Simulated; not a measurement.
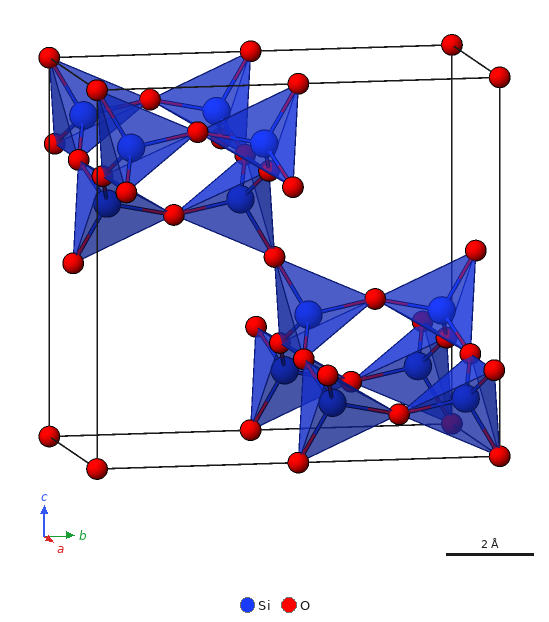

**Figure 1.** The structure (polyhedral view of the cell 2 times as large as that of the calculation, set on its symmetry axes, seen slightly off an axis; polyhedra are completed across the faces of the cell). An atom can appear more than once, as a periodic image.

# Single-point calculation of SiO$_{2}$

SiO$_{2}$ (Imma, 12 atoms in the cell), computed with DFT PBEsol, scalar-relativistic, plane waves, PAW, no spin polarisation.

The structure derives from a Materials Project entry. Figures and captions count atoms from 1; the log counts them from 0 in places.

**Input**
```yaml
crystal:
  lattice:
    - [-2.62333646, 4.776753505, 4.441674725]
    - [2.62333646, -4.776753505, 4.441674725]
    - [2.62333646, 4.776753505, -4.441674725]
  atoms:
    - { symbol: Si, position: [0.9295488, 0.84494489, 0.08460391] }
    - { symbol: Si, position: [0.73965902, 0.15505511, 0.58460391] }
    - { symbol: Si, position: [0.0704512, 0.15505511, 0.91539609] }
    - { symbol: Si, position: [0.26034098, 0.84494489, 0.41539609] }
    - { symbol: O, position: [0.13068887, 0.88068887, 0.25] }
    - { symbol: O, position: [0.86931113, 0.11931113, 0.75] }
    - { symbol: O, position: [0.79317541, 0.5, 0.79317541] }
    - { symbol: O, position: [0.20682459, 0.0, 0.70682459] }
    - { symbol: O, position: [0.20682459, 0.5, 0.20682459] }
    - { symbol: O, position: [0.79317541, 0.0, 0.29317541] }
    - { symbol: O, position: [0.0, 0.0, 0.0] }
    - { symbol: O, position: [0.5, 0.0, 0.5] }
basis:
  ecutwfc: 420
kpoints:
  mp_grid: { grid: [4, 4, 4] }
hamiltonian:
  xc: pbesol
scf:
  occupations: { method: gaussian, width: 0.1 }
output:
  forces: true
  stress: true
  eigenvalues: true
```

Run as:
```bash
dft run input.yaml --threads 4 --pin off --max-ram 12288MiB --backend cpu --events-out ev --progress --plain --runs-dir out
```

**Output**
```
Engine: dft, aarch64-unknown-linux-gnu
Pseudopotentials: kind: paw
Pseudopotential: Si, paw, valence charge 4, recommended cutoff 420 eV (normal), Si.paw
Pseudopotential: O, paw, valence charge 6, recommended cutoff 420 eV (normal), O.paw
Functional definition: PBEsol
  exchange = pbesol_x
  correlation = pbesol_c
Crystal: 12 atoms, lattice volume = 222.635 Å³
Basis set: ecut = 420 eV, 4321 PW (Γ), exchange–correlation on 96×96×96 points (8 copies of the dense FFT grid, shifted against one another)
Bands: 44, of which v1, the nominal top of the filled ones, is band 32 counted from 1 (31 counted from 0)
Symmetry: 8 space group operations
Space group: Imma (ITA 74), of the structure as read, at distance tolerance 6.1e-5 Å
k-points: 18 of 64
Non-local potential: Si, projectors of the file, l = 0: 2, l = 1: 2, l = 2: 2
Non-local potential: O, projectors of the file, l = 0: 2, l = 1: 2, l = 2: 1
PAW form: soft (Blöchl's): semilocal exchange-correlation on the pseudo side does not see the compensation charge
PAW frozen core: Si, regenerated for the run's functional, and the local potential with it (the file was generated under x = pbe(κ = 0.804, μ = 0.2195149727645171), c = pbe(β = 0.06672455060314922))
PAW frozen core: O, regenerated for the run's functional, and the local potential with it (the file was generated under x = pbe(κ = 0.804, μ = 0.2195149727645171), c = pbe(β = 0.06672455060314922))
PAW one-centre angular grid: Si, 110 points (default); XC on 64 Gauss nodes
PAW one-centre angular grid: O, 110 points (default); XC on 64 Gauss nodes
Initial density: superposition of atomic densities (neutral atoms: chi_scale 0, normalization atom), corrected by the library's trained network
Initial wavefunctions: pseudopotential atomic-orbital guess
Functional: x = pbesol(κ = 0.804, μ = 0.12345679012345678), c = pbesol(β = 0.046)
SCF iter   1: F=—  HF=-6986.395374 eV  |F-HF|=—  |Δ(HF+E_count)|=         —  Δρ=1.02e-2  dr2=1.75e-1  ethr=1.77e-3  ⟨swp⟩=7.9  Hψ=4309  notcnv=0  defer=6
preconditioner: auto → Resta (q_TF=auto, 2.216 Å⁻¹)  ε∞=2.5  [insulator: Δε(μ)=5.422 eV  Ē_g=16.314 eV  σ=0.100 eV  W_gap=1.00  n_scr=40 (ndim 8)  ℏωp=19.9 eV  f_vac=0.376  D(μ)=0.00/eV (n_scr^D=0)  ε∞_Penn≈2.5  vacuum switching on, ρ_ref=1.9e-2 e/Å³]
SCF iter   2: F=—  HF=-6986.347626 eV  |F-HF|=—  |Δ(HF+E_count)|=   4.77e-2  Δρ=1.67e-3  dr2=2.36e-3  ethr=2.73e-4  ⟨swp⟩=2.0  Hψ=1472  notcnv=0  defer=107
SCF iter   3: F=—  HF=-6986.347647 eV  |F-HF|=—  |Δ(HF+E_count)|=   2.12e-5  Δρ=5.67e-4  dr2=3.78e-4  ethr=3.68e-6  ⟨swp⟩=2.0  Hψ=1140  notcnv=0  defer=53
automatic band count: iteration 3 solves 41 bands in place of 44: the levels show a gap, and the empty bands left out lie too high to hold charge; the band table lists the bands solved (type scf.n_extra_bands for more)
SCF iter   4: F=—  HF=-6986.347841 eV  |F-HF|=—  |Δ(HF+E_count)|=   1.94e-4  Δρ=1.35e-4  dr2=3.03e-5  ethr=5.90e-7  ⟨swp⟩=2.1  Hψ=1015  notcnv=0  defer=53
SCF iter   5: F=—  HF=-6986.347747 eV  |F-HF|=—  |Δ(HF+E_count)|=   9.44e-5  Δρ=3.66e-5  dr2=2.25e-6  ethr=4.73e-8  ⟨swp⟩=2.2  Hψ=1170  notcnv=0  defer=53
SCF iter   6: F=-6986.347748 eV  HF=-6986.347748 eV  |F-HF|=1.58e-7  |Δ(HF+E_count)|=   1.18e-6  Δρ=7.95e-6  dr2=8.47e-8  ethr=1.56e-10  ⟨swp⟩=10.6  Hψ=4223  notcnv=0
SCF 1 converged in 6 iterations: F = -6986.347748 eV  dr2 = 8.47e-8
  greatest PAW one-centre occupation: 0.860 electrons in one spin orbital (limit 2), on the O atom at site 9 (counted from 0), in its partial waves of l = 0
```

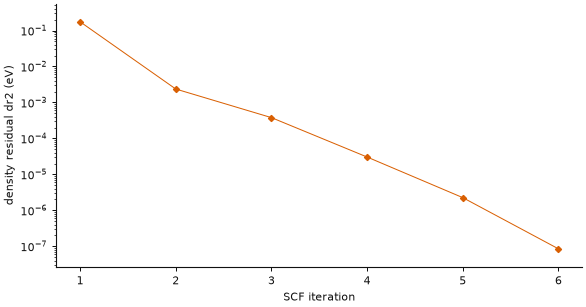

**Figure 2.** Convergence of the self-consistent field: density residual dr2 against the SCF iteration. The residual falls at every step.

```
SCF converged after 6 iterations
Free energy (F): -6986.347748 eV
Harris-Foulkes:  -6986.347748 eV  (|F-HF|=1.58e-7)
Internal energy: -6986.347748 eV  (E = F + TS)
E sigma→0 (E₀):  -6986.347748 eV
Fermi energy:    2.199304 eV
--- Per-component energies (eV) ---
  E_band       = -488.377787
  E_kinetic    = 1607.763019
  E_local      = -6069.616437  (includes V_loc(G=0)·N_el)
  E_nonlocal   = 484.992095
  E_hartree    = 2368.643580
  E_xc         = -806.059743
  E_vxc        = -941.053862  (∫ρ·V_xc dr)
  E_paw        = -3225.106688  (= ΣΔE_a)
  E_vpaw       = -307.774464  (= ΣTr[D̂ρ^β])
  E_aug_tail   = 0.020933  (compensation charges beyond the density's cutoff)
  E_ewald      = -1347.393053
  E_core_change = 0.408546  (= ΣΔE_core)
  E_smearing   = -0.000000  (= −TS)
  E_closure    = 0.000000  (closes the sum)
  Σ components = -6986.347748   (vs F -6986.347748, Δ=0.00e0)
--- Forces (eV/Å), atoms counted from 1 ---
  atom   1  Si     0.00000000     0.11950840    -0.07052719
  atom   2  Si     0.00000000     0.11950840     0.07052719
  atom   3  Si     0.00000000    -0.11950840     0.07052719
  atom   4  Si     0.00000000    -0.11950840    -0.07052719
  atom   5  O      0.00000000     0.00000000     0.16010533
  atom   6  O      0.00000000     0.00000000    -0.16010533
  atom   7  O     -0.00000000    -0.19800806     0.00000000
  atom   8  O      0.00000000     0.19800806     0.00000000
  atom   9  O      0.00000000     0.19800806     0.00000000
  atom  10  O      0.00000000    -0.19800806     0.00000000
  atom  11  O      0.00000000     0.00000000     0.00000000
  atom  12  O      0.00000000     0.00000000     0.00000000
  max |Σ_I F_I| component: 2.78e-17 eV/Å
--- Stress (GPa, compression-positive) ---
        1.631056       0.000000       0.000000
        0.000000       1.662221       0.000000
        0.000000       0.000000       1.733666
  P = ⅓ Tr σ = 1.6756 GPa (16.756 kbar)
--- Band table (eV; the first three rows and the last of 18) ---
  k-point 0: bands = ["-20.0339", "-19.1079", "-18.6453", "-18.5433", "-18.0109", "-17.9521", "-17.9398", "-17.9247", "-9.5547", "-9.1085", "-8.5219", "-6.4080", "-6.2724", "-6.2578", "-6.1830", "-5.7036", "-4.0592", "-3.7943", "-3.2184", "-3.1828", "-2.7346", "-2.7054", "-2.6601", "-2.6483", "-2.0594", "-2.0213", "-2.0156", "-1.8107", "-1.6438", "-1.2999", "-1.0026", "-0.5838", "4.9824", "8.0342", "8.1218", "8.2874", "8.6111", "8.6533", "8.9458", "9.2343", "9.3805"]
  k-point 1: bands = ["-19.8848", "-19.0085", "-18.9737", "-18.5503", "-17.9989", "-17.9564", "-17.9327", "-17.9268", "-9.4818", "-8.6796", "-8.5243", "-6.5742", "-6.3090", "-6.2784", "-6.1250", "-5.6922", "-4.0302", "-3.8914", "-3.3914", "-3.0652", "-2.9760", "-2.7249", "-2.6565", "-2.4810", "-2.2508", "-2.0856", "-2.0281", "-1.8160", "-1.7216", "-1.3813", "-0.9202", "-0.8965", "5.6579", "8.0366", "8.2883", "8.4988", "8.6343", "8.8233", "9.2813", "9.3245", "9.5714"]
  k-point 2: bands = ["-19.4825", "-19.4825", "-18.7664", "-18.7664", "-17.9773", "-17.9773", "-17.9261", "-17.9261", "-9.0904", "-9.0904", "-7.4377", "-7.4377", "-6.2535", "-6.2535", "-5.8777", "-5.8777", "-4.0229", "-4.0229", "-3.3281", "-3.3281", "-2.8633", "-2.8633", "-2.4741", "-2.4741", "-2.3251", "-2.3251", "-2.0261", "-2.0261", "-1.5583", "-1.5583", "-0.9744", "-0.9744", "7.1950", "7.1950", "8.4202", "8.4202", "8.5993", "8.5993", "9.3476", "9.3476", "9.8482"]
  k-point 17: bands = ["-19.6379", "-19.5890", "-19.1197", "-17.9634", "-17.9558", "-17.9490", "-17.9452", "-17.9287", "-10.5497", "-8.3193", "-7.3626", "-7.3230", "-6.5400", "-6.0821", "-5.8790", "-5.8603", "-3.9096", "-3.7899", "-3.4870", "-3.3824", "-2.9268", "-2.7638", "-2.6352", "-2.5192", "-2.3673", "-2.3101", "-2.1722", "-1.9324", "-1.1429", "-0.8182", "-0.7865", "-0.6075", "6.9224", "6.9367", "7.2979", "7.3529", "8.1682", "8.4073", "8.4315", "9.6980", "9.7984"]
```

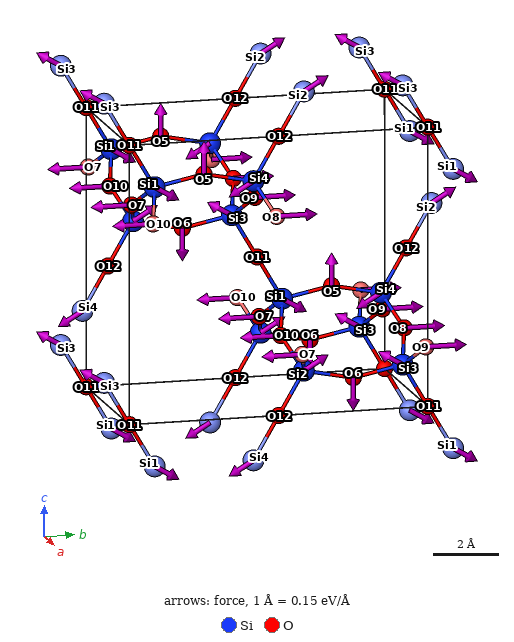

**Figure 3.** Forces on the atoms as pink arrows (ball-and-stick view of the cell 2 times as large as that of the calculation, set on its symmetry axes, seen slightly off an axis; neighbours outside the cell are drawn fainter; atoms are numbered from 1 in the order of the input). The largest act on O7, O8, O9, O10 (0.20 eV/Å); O5, O6 (0.16 eV/Å); all 4 Si atoms (0.14 eV/Å). The geometry is not a stationary point of this energy.

**Results in brief**

```csv
quantity,value
outcome,converged
space group (tolerance 0.01 Å),Imma (74)
electrons treated,64
free energy,−6986.3477 eV
Fermi energy,2.199 eV
gap on the k-point mesh,5.57 eV
pressure,1.68 GPa
largest force (length of the vector),0.198 eV/Å
hardware,"4 threads of Arm Neoverse V2, 24 GiB of memory available, shared host"
wall time,2.8 s (CPU time 11 s)
peak memory,0.62 GiB
```
